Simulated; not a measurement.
# Geometry relaxation of Al$_{9}$C (part 1 of 2)

The run: geometry relaxation of Al$_{9}$C (slab, 10 atoms in the cell). Method and program: DFT PBE, scalar-relativistic, plane waves, PAW, PAW set soft_1, no spin polarisation.

The structure derives from a Materials Project entry. The input holds or restrains some coordinates. Forces given for the steps count only the free coordinates. Figures and captions count atoms from 1; the log counts them from 0 in places.

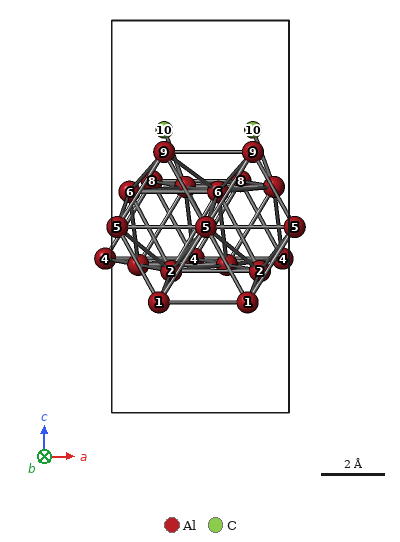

The structure as given in the input (ball-and-stick view of the 2 × 1 repeat of the cell, with the vacuum cut short, along the b axis; atoms are numbered from 1 in the order of the input). An atom can appear more than once, as a periodic image.

### The input
```yaml
crystal:
  lattice:
    - [2.8535431553, 0.0, 0.0]
    - [-1.4267715776, 9.701484238, 0.0]
    - [0.0, 0.0, 20.2903703519]
  atoms:
    - { symbol: Al, position: [0.5324432082, 0.0648864163, 0.1971378506] }
    - { symbol: Al, position: [0.6709612116, 0.3419224231, 0.2462112388] }
    - { symbol: Al, position: [0.2986648122, 0.5973296244, 0.2560259164] }
    - { symbol: Al, position: [0.9263684129, 0.8527368258, 0.265840594] }
    - { symbol: Al, position: [0.0639544186, 0.1277109169, 0.3154271774] }
    - { symbol: Al, position: [0.1995835202, 0.4042231294, 0.3707799915] }
    - { symbol: Al, position: [0.8288001075, 0.6596656514, 0.3785021758] }
    - { symbol: Al, position: [0.4526153831, 0.9110819252, 0.3874246337] }
    - { symbol: Al, position: [0.5924854486, 0.1814072004, 0.4332286794] }
    - { symbol: C, position: [0.5924854486, 0.6814072004, 0.4679231481] }
basis:
  ecutwfc: 420
kpoints:
  mp_grid: { grid: [9, 3, 1] }
hamiltonian:
  xc: pbe
  pseudopotentials: { kind: paw, paw: { folder: soft_1 } }
scf:
  occupations: { method: gaussian, width: 0.1 }
output:
  forces: true
  eigenvalues: true
relax:
  adjacent_minimum: "off"
  f_tol: 0.025
  max_steps: 16
  constraints: [{ sites: [0, 1, 2, 3, 4, 5, 6, 7, 8] }, { sites: [9], fix: xy }]
efield:
  axis: 3
  dipole_correction: true
  ramp_width: 0.04
```

Hardware: 1 thread of Arm Neoverse N1, 98 GiB of memory available, shared host.

Command:
```bash
dft run input.yaml --threads 1 --pin off --max-ram 3072MiB --backend cpu --events-out ev --progress --plain --runs-dir out
```

### Log
```
Engine: dft, aarch64-unknown-linux-gnu
Pseudopotentials: kind: paw
Pseudopotential: Al, paw, valence charge 3, recommended cutoff 420 eV (normal), [file]
Pseudopotential: C, paw, valence charge 4, recommended cutoff 420 eV (normal), [file]
Functional definition: PBE
  parameter kappa = 0.804
  parameter beta = 0.06672455060314922
  exchange = pbe_x(kappa = kappa, mu = beta*pi^2/3)
  correlation = pbe_c(beta = beta)
Crystal: 10 atoms, lattice volume = 561.711 Å³
Basis set: ecut = 420 eV, 10991 PW (Γ), exchange–correlation on 40×144×288 points (8 copies of the dense FFT grid, shifted against one another)
Bands: 26, of which v1, the nominal top of the filled ones, is band 16 counted from 1 (15 counted from 0)
Symmetry: 1 space group operations
Space group: P1 (ITA 1), of the structure as read, at distance tolerance 8.3e-5 Å
k-points: 14 of 27 (time reversal used)
Non-local potential: Al, projectors of the file, l = 0: 2, l = 1: 2, l = 2: 1
Non-local potential: C, projectors of the file, l = 0: 2, l = 1: 2, l = 2: 1
PAW form: soft (Blöchl's): semilocal exchange-correlation on the pseudo side does not see the compensation charge
PAW one-centre angular grid: Al, 110 points (default); XC on 64 Gauss nodes
PAW one-centre angular grid: C, 110 points (default); XC on 64 Gauss nodes
Initial density: superposition of atomic densities (neutral atoms: chi_scale 0, normalization atom)
Initial wavefunctions: pseudopotential atomic-orbital guess
Functional: x = pbe(κ = 0.804, μ = 0.2195149727645171), c = pbe(β = 0.06672455060314922)
SCF iter   1: F=—  HF=-5082.994388 eV  |F-HF|=—  |Δ(HF+E_count)|=         —  Δρ=2.78e-2  dr2=2.06e1  ethr=3.10e-3  p=0.000 e·Å  D=3.45e-8 V/Å  ΔV_dip=-0.00 eV  dr2_dipole=3.54e0  V_vac-E_F(+/−)=6.50/6.50 eV  ⟨swp⟩=9.7  Hψ=2514  notcnv=0
efield: sawtooth ramp at fractional position 0.8125 (placed from the atoms, in the widest stretch of the axis that holds none; the zero of the levels goes with the place), width 0.0400; the density the first Hamiltonian is built on has a dipole p = 0.000 e·Å; the dipole correction subtracts the counter field D = 3.45e-8 V/Å, which shifts the + side's vacuum level by -0.00 eV against the − side's; the planar-averaged density in the ramp window peaks in size at 4.4e-8 e/Å³
preconditioner: auto → LDOS  [metal: Δε(μ)=0.049 eV  Ē_g=6.318 eV  σ=0.100 eV  W_gap=0.26  n_scr=46 (ndim 8)  ℏωp=8.7 eV  f_vac=0.535  D(μ)=3.31/eV (n_scr^D=16)  β→1.0]
SCF iter   2: F=—  HF=-5085.175674 eV  |F-HF|=—  |Δ(HF+E_count)|=    2.18e0  Δρ=3.98e-2  dr2=7.03e1  ethr=3.10e-3  p=-0.497 e·Å  D=-1.60e-1 V/Å  ΔV_dip=3.25 eV  dr2_dipole=1.80e1  V_vac-E_F(+/−)=5.64/2.38 eV  ⟨swp⟩=5.9  Hψ=1179  notcnv=0  defer=41  recentre
SCF iter   3: F=—  HF=-5081.006422 eV  |F-HF|=—  |Δ(HF+E_count)|=    4.17e0  Δρ=8.77e-3  dr2=1.91e0  ethr=3.10e-3  p=-0.096 e·Å  D=-3.10e-2 V/Å  ΔV_dip=0.63 eV  dr2_dipole=3.31e-1  V_vac-E_F(+/−)=5.88/5.25 eV  ⟨swp⟩=3.7  Hψ=976  notcnv=0  defer=48
SCF iter   4: F=—  HF=-5080.760064 eV  |F-HF|=—  |Δ(HF+E_count)|=   2.46e-1  Δρ=3.04e-3  dr2=4.21e-1  ethr=3.10e-3  p=-0.242 e·Å  D=-7.79e-2 V/Å  ΔV_dip=1.58 eV  dr2_dipole=1.26e-1  V_vac-E_F(+/−)=5.51/3.93 eV  ⟨swp⟩=3.1  Hψ=725  notcnv=0  defer=39
SCF iter   5: F=—  HF=-5080.734111 eV  |F-HF|=—  |Δ(HF+E_count)|=   2.60e-2  Δρ=1.29e-3  dr2=2.78e-2  ethr=1.36e-3  p=-0.213 e·Å  D=-6.85e-2 V/Å  ΔV_dip=1.39 eV  dr2_dipole=9.53e-3  V_vac-E_F(+/−)=5.48/4.09 eV  ⟨swp⟩=1.1  Hψ=369  notcnv=0  defer=39
SCF iter   6: F=—  HF=-5080.731350 eV  |F-HF|=—  |Δ(HF+E_count)|=   2.76e-3  Δρ=5.04e-4  dr2=2.83e-3  ethr=8.97e-5  p=-0.199 e·Å  D=-6.40e-2 V/Å  ΔV_dip=1.30 eV  dr2_dipole=4.75e-4  V_vac-E_F(+/−)=5.44/4.14 eV  ⟨swp⟩=2.3  Hψ=514  notcnv=0  defer=39
SCF iter   7: F=—  HF=-5080.731079 eV  |F-HF|=—  |Δ(HF+E_count)|=   2.72e-4  Δρ=8.75e-5  dr2=2.17e-4  ethr=9.11e-6  p=-0.194 e·Å  D=-6.26e-2 V/Å  ΔV_dip=1.27 eV  dr2_dipole=7.62e-5  V_vac-E_F(+/−)=5.42/4.15 eV  ⟨swp⟩=2.1  Hψ=552  notcnv=0  defer=39
SCF iter   8: F=-5080.731083 eV  HF=-5080.731085 eV  |F-HF|=1.91e-6  |Δ(HF+E_count)|=   6.16e-6  Δρ=2.32e-5  dr2=7.02e-6  ethr=5.04e-8  p=-0.193 e·Å  D=-6.22e-2 V/Å  ΔV_dip=1.26 eV  dr2_dipole=4.07e-7  V_vac-E_F(+/−)=5.42/4.16 eV  ⟨swp⟩=19.3  Hψ=2806  notcnv=0
SCF 1 converged in 8 iterations: F = -5080.731083 eV  dr2 = 7.02e-6
  greatest PAW one-centre occupation: 0.745 electrons in one spin orbital (limit 2), on the C atom at site 9 (counted from 0), in its partial waves of l = 0
relax step   1: F+E_penalty+E_count = -5080.73108282 eV  Δ(F+E_penalty+E_count) = +0.000e0 eV  max|allowed force component| = 9.670e-1 eV/Å  Δτ_max = 0.0000 Å  (8 SCF iters, dr2 threshold 1.56e-5 eV, accepted)
Initial density: handed on by an earlier stage of this run
Initial wavefunctions: those handed on with the density
iter 1 solved again at ethr=4.74e-4 eV; its pass at ethr=3.10e-3 eV (dr2=1.47e-1 eV) is discarded
SCF iter   1: F=—  HF=-5080.773064 eV  |F-HF|=—  |Δ(HF+E_count)|=         —  Δρ=2.52e-3  dr2=1.48e-1  ethr=4.74e-4  p=-0.193 e·Å  D=-6.22e-2 V/Å  ΔV_dip=1.26 eV  dr2_dipole=2.05e-2  V_vac-E_F(+/−)=5.45/4.19 eV  ⟨swp⟩=1.0  Hψ=1122  notcnv=0  defer=38
efield: sawtooth ramp at fractional position 0.8125 (handed on by an earlier solve), width 0.0400; the density the first Hamiltonian is built on has a dipole p = -0.193 e·Å; the dipole correction subtracts the counter field D = -6.22e-2 V/Å, which shifts the + side's vacuum level by +1.26 eV against the − side's; the planar-averaged density in the ramp window peaks in size at 1.6e-7 e/Å³
preconditioner: auto → LDOS  [insulator: Δε(μ)=0.105 eV  Ē_g=6.051 eV  σ=0.100 eV  W_gap=0.53  n_scr=46 (ndim 8)  ℏωp=8.7 eV  f_vac=0.561  D(μ)=3.15/eV (n_scr^D=16)  ε∞_Penn≈3.1  β→1.0]
SCF iter   2: F=—  HF=-5080.767809 eV  |F-HF|=—  |Δ(HF+E_count)|=   5.26e-3  Δρ=1.61e-3  dr2=7.54e-2  ethr=4.74e-4  p=-0.201 e·Å  D=-6.46e-2 V/Å  ΔV_dip=1.31 eV  dr2_dipole=1.29e-2  V_vac-E_F(+/−)=5.44/4.13 eV  ⟨swp⟩=1.6  Hψ=333  notcnv=0  defer=38
SCF iter   3: F=—  HF=-5080.764557 eV  |F-HF|=—  |Δ(HF+E_count)|=   3.25e-3  Δρ=2.82e-4  dr2=1.60e-3  ethr=2.43e-4  p=-0.194 e·Å  D=-6.25e-2 V/Å  ΔV_dip=1.27 eV  dr2_dipole=1.79e-4  V_vac-E_F(+/−)=5.43/4.16 eV  ⟨swp⟩=1.1  Hψ=326  notcnv=0  defer=38
SCF iter   4: F=—  HF=-5080.764402 eV  |F-HF|=—  |Δ(HF+E_count)|=   1.56e-4  Δρ=4.34e-5  dr2=2.04e-5  ethr=5.17e-6  p=-0.193 e·Å  D=-6.22e-2 V/Å  ΔV_dip=1.26 eV  dr2_dipole=1.06e-6  V_vac-E_F(+/−)=5.42/4.16 eV  ⟨swp⟩=2.0  Hψ=568  notcnv=0  defer=39
SCF iter   5: F=-5080.764413 eV  HF=-5080.764412 eV  |F-HF|=1.18e-6  |Δ(HF+E_count)|=   1.02e-5  Δρ=1.29e-5  dr2=1.52e-6  ethr=6.58e-8  p=-0.193 e·Å  D=-6.22e-2 V/Å  ΔV_dip=1.26 eV  dr2_dipole=6.20e-9  V_vac-E_F(+/−)=5.42/4.16 eV  ⟨swp⟩=13.9  Hψ=2169  notcnv=0
SCF 2 converged in 5 iterations: F = -5080.764413 eV  dr2 = 1.52e-6
  greatest PAW one-centre occupation: 0.744 electrons in one spin orbital (limit 2), on the C atom at site 9 (counted from 0), in its partial waves of l = 0
relax step   2: F+E_penalty+E_count = -5080.76441292 eV  Δ(F+E_penalty+E_count) = -3.333e-2 eV  max|allowed force component| = 4.790e-1 eV/Å  Δτ_max = 0.0455 Å  (5 SCF iters, dr2 threshold 5.84e-5 eV, accepted)
iter 1 solved again at ethr=3.54e-4 eV; its pass at ethr=3.10e-3 eV (dr2=1.10e-1 eV) is discarded
SCF iter   1: F=—  HF=-5080.780194 eV  |F-HF|=—  |Δ(HF+E_count)|=         —  Δρ=2.24e-3  dr2=1.10e-1  ethr=3.54e-4  p=-0.193 e·Å  D=-6.22e-2 V/Å  ΔV_dip=1.26 eV  dr2_dipole=1.46e-2  V_vac-E_F(+/−)=5.45/4.19 eV  ⟨swp⟩=1.0  Hψ=1119  notcnv=0  defer=36
efield: sawtooth ramp at fractional position 0.8125 (handed on by an earlier solve), width 0.0400; the density the first Hamiltonian is built on has a dipole p = -0.193 e·Å; the dipole correction subtracts the counter field D = -6.22e-2 V/Å, which shifts the + side's vacuum level by +1.26 eV against the − side's; the planar-averaged density in the ramp window peaks in size at 2.2e-7 e/Å³
preconditioner: auto → LDOS  [insulator: Δε(μ)=0.113 eV  Ē_g=6.064 eV  σ=0.100 eV  W_gap=0.57  n_scr=46 (ndim 8)  ℏωp=8.7 eV  f_vac=0.561  D(μ)=3.12/eV (n_scr^D=16)  ε∞_Penn≈3.1  β→1.0]
SCF iter   2: F=—  HF=-5080.775884 eV  |F-HF|=—  |Δ(HF+E_count)|=   4.31e-3  Δρ=1.38e-3  dr2=5.16e-2  ethr=3.54e-4  p=-0.199 e·Å  D=-6.40e-2 V/Å  ΔV_dip=1.30 eV  dr2_dipole=8.10e-3  V_vac-E_F(+/−)=5.44/4.14 eV  ⟨swp⟩=1.5  Hψ=334  notcnv=0  defer=36
SCF iter   3: F=—  HF=-5080.773574 eV  |F-HF|=—  |Δ(HF+E_count)|=   2.31e-3  Δρ=2.79e-4  dr2=1.51e-3  ethr=1.66e-4  p=-0.193 e·Å  D=-6.23e-2 V/Å  ΔV_dip=1.26 eV  dr2_dipole=1.65e-4  V_vac-E_F(+/−)=5.43/4.17 eV  ⟨swp⟩=1.2  Hψ=329  notcnv=0  defer=36
SCF iter   4: F=—  HF=-5080.773439 eV  |F-HF|=—  |Δ(HF+E_count)|=   1.35e-4  Δρ=4.84e-5  dr2=3.56e-5  ethr=4.87e-6  p=-0.193 e·Å  D=-6.20e-2 V/Å  ΔV_dip=1.26 eV  dr2_dipole=3.40e-6  V_vac-E_F(+/−)=5.42/4.16 eV  ⟨swp⟩=2.0  Hψ=568  notcnv=0  defer=36
SCF iter   5: F=-5080.773449 eV  HF=-5080.773447 eV  |F-HF|=1.93e-6  |Δ(HF+E_count)|=   8.37e-6  Δρ=1.25e-5  dr2=9.87e-7  ethr=4.63e-8  p=-0.193 e·Å  D=-6.20e-2 V/Å  ΔV_dip=1.26 eV  dr2_dipole=3.68e-9  V_vac-E_F(+/−)=5.42/4.16 eV  ⟨swp⟩=13.6  Hψ=2167  notcnv=0
SCF 3 converged in 5 iterations: F = -5080.773449 eV  dr2 = 9.87e-7
  greatest PAW one-centre occupation: 0.743 electrons in one spin orbital (limit 2), on the C atom at site 9 (counted from 0), in its partial waves of l = 0
relax step   3: F+E_penalty+E_count = -5080.77344915 eV  Δ(F+E_penalty+E_count) = -9.036e-3 eV  max|allowed force component| = 6.024e-2 eV/Å  Δτ_max = 0.0414 Å  (5 SCF iters, dr2 threshold 1.43e-5 eV, accepted)
SCF iter   1: F=—  HF=-5080.773576 eV  |F-HF|=—  |Δ(HF+E_count)|=         —  Δρ=2.31e-4  dr2=1.16e-3  ethr=3.51e-5  p=-0.193 e·Å  D=-6.20e-2 V/Å  ΔV_dip=1.26 eV  dr2_dipole=1.48e-4  V_vac-E_F(+/−)=5.42/4.16 eV  ⟨swp⟩=1.0  Hψ=588  notcnv=0
efield: sawtooth ramp at fractional position 0.8125 (handed on by an earlier solve), width 0.0400; the density the first Hamiltonian is built on has a dipole p = -0.193 e·Å; the dipole correction subtracts the counter field D = -6.20e-2 V/Å, which shifts the + side's vacuum level by +1.26 eV against the − side's; the planar-averaged density in the ramp window peaks in size at 2.3e-7 e/Å³
preconditioner: auto → LDOS  [metal: Δε(μ)=0.084 eV  Ē_g=6.056 eV  σ=0.100 eV  W_gap=0.43  n_scr=46 (ndim 8)  ℏωp=8.7 eV  f_vac=0.561  D(μ)=3.73/eV (n_scr^D=16)  β→1.0]
SCF iter   2: F=—  HF=-5080.773511 eV  |F-HF|=—  |Δ(HF+E_count)|=   6.42e-5  Δρ=1.10e-4  dr2=2.60e-4  ethr=3.76e-6  p=-0.192 e·Å  D=-6.19e-2 V/Å  ΔV_dip=1.26 eV  dr2_dipole=3.59e-5  V_vac-E_F(+/−)=5.42/4.16 eV  ⟨swp⟩=1.0  Hψ=476  notcnv=0
SCF iter   3: F=—  HF=-5080.773513 eV  |F-HF|=—  |Δ(HF+E_count)|=   1.07e-6  Δρ=2.63e-5  dr2=1.37e-5  ethr=8.40e-7  p=-0.193 e·Å  D=-6.21e-2 V/Å  ΔV_dip=1.26 eV  dr2_dipole=1.43e-6  V_vac-E_F(+/−)=5.42/4.16 eV  ⟨swp⟩=2.0  Hψ=410  notcnv=0
SCF iter   4: F=—  HF=-5080.773575 eV  |F-HF|=—  |Δ(HF+E_count)|=   6.27e-5  Δρ=5.56e-6  dr2=6.31e-7  ethr=4.42e-8  p=-0.193 e·Å  D=-6.21e-2 V/Å  ΔV_dip=1.26 eV  dr2_dipole=6.15e-8  V_vac-E_F(+/−)=5.42/4.16 eV  ⟨swp⟩=1.9  Hψ=523  notcnv=0
SCF iter   5: F=-5080.773576 eV  HF=-5080.773575 eV  |F-HF|=8.07e-8  |Δ(HF+E_count)|=   2.55e-7  Δρ=1.49e-6  dr2=1.79e-8  ethr=3.23e-10  p=-0.193 e·Å  D=-6.21e-2 V/Å  ΔV_dip=1.26 eV  dr2_dipole=6.55e-10  V_vac-E_F(+/−)=5.42/4.16 eV  ⟨swp⟩=10.4  Hψ=1808  notcnv=0
SCF 4 converged in 5 iterations: F = -5080.773576 eV  dr2 = 1.79e-8
relax step   4: F+E_penalty+E_count = -5080.77357554 eV  Δ(F+E_penalty+E_count) = -1.264e-4 eV  max|allowed force component| = 1.727e-3 eV/Å  Δτ_max = 0.0041 Å  (5 SCF iters, accepted)
```

The PBE relaxation behind this (10 atoms in its input) took 2.7 min on one thread of Arm Neoverse N1. The machine was shared, so the time is rough. The program was a development build.
